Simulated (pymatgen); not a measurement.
# Replacing Ru by Os in Cr₃Ru: what the powder lines tell

Cr₃Ru (space group Cmmm, No. 65), a = 2.884 Å, b = 4.260 Å and c = 8.088 Å (computed by DFT). Kinematic patterns for neutrons of 1.622 Å, with 40 % of the Ru atoms replaced at random by Os. Each pattern is scaled to its strongest line.

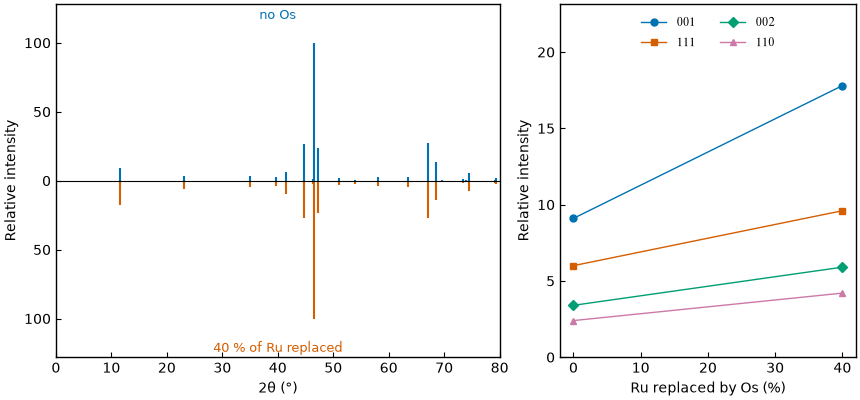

(001) at 11.51° changes most, from 9 % of the strongest line to 18 %. The cell was kept fixed, so the lines stay where they are; in a real solid solution the lattice constants would change too and shift them. The structure is taken as given: this run doesn't tell whether it is the form that the compound takes at room conditions.

Run times and hardware (pymatgen, neutron powder pattern, Cr3Ru): 2 runs, 1.5 s each, on 1 thread of Arm Neoverse V1, shared host.
